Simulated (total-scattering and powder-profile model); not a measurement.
# Which structure has these distances?

The pair distribution function below belongs to a cubic compound of lead and selenium in the ratio 1 : 1. It was computed for X-rays, with data up to Q = 22 Å⁻¹. What is the structure, and how long is the edge of its cell?

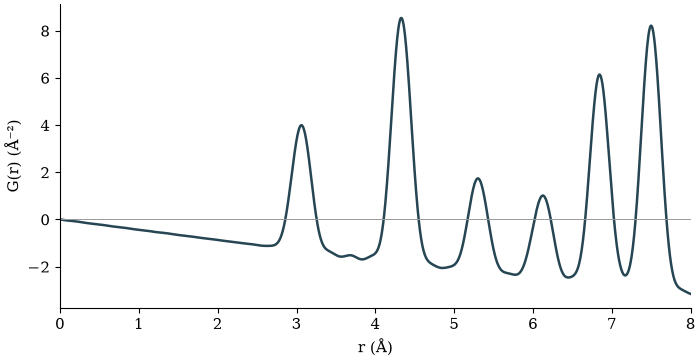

**Solution.** The first three peaks stand at 3.06 Å, 4.33 Å and 5.30 Å, in the ratio 1 : 1.42 : 1.73. For a compound AB the common cubic types give 1 : √2 : √3 (rock salt), 1 : 1.63 : 1.91 (zinc blende) and 1 : 1.15 : 1.63 (caesium chloride), so this is rock salt. The edge is a = 2r₁ = 6.12 Å; the structure of PbSe used for the curve has 6.121 Å.
